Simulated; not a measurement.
# Vibrational modes of RaF₂

RaF₂ (space group Fm3̄m, No. 225), a = 6.368 Å. Drawn is one of the zone-centre modes. The arrows give direction and relative size of each atom's displacement. Modes computed with PBEsol by linear response (a plane-wave cutoff of 540 eV and 6 × 6 × 6 k-points).

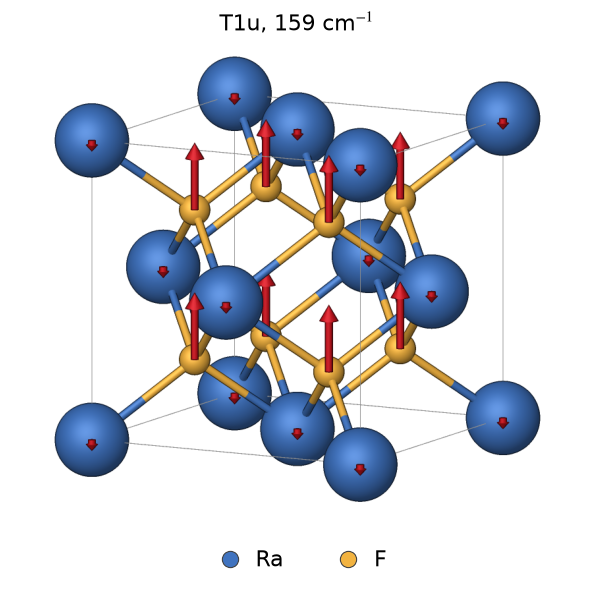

The T1u mode at 159 cm⁻¹ is threefold, so the motion can also point elsewhere; in it F has 86 % of the kinetic energy. It absorbs infrared light. The electric field that a polar vibration sets up near the zone centre splits off a longitudinal mode at a higher frequency, which isn't drawn here.

Cost of the run (DFPT phonons, PBEsol, RaF2, 3 atoms, k-mesh 6×6×6, cutoff 540 eV): 16 s of wall time on 4 threads of Arm Neoverse V1, shared host.
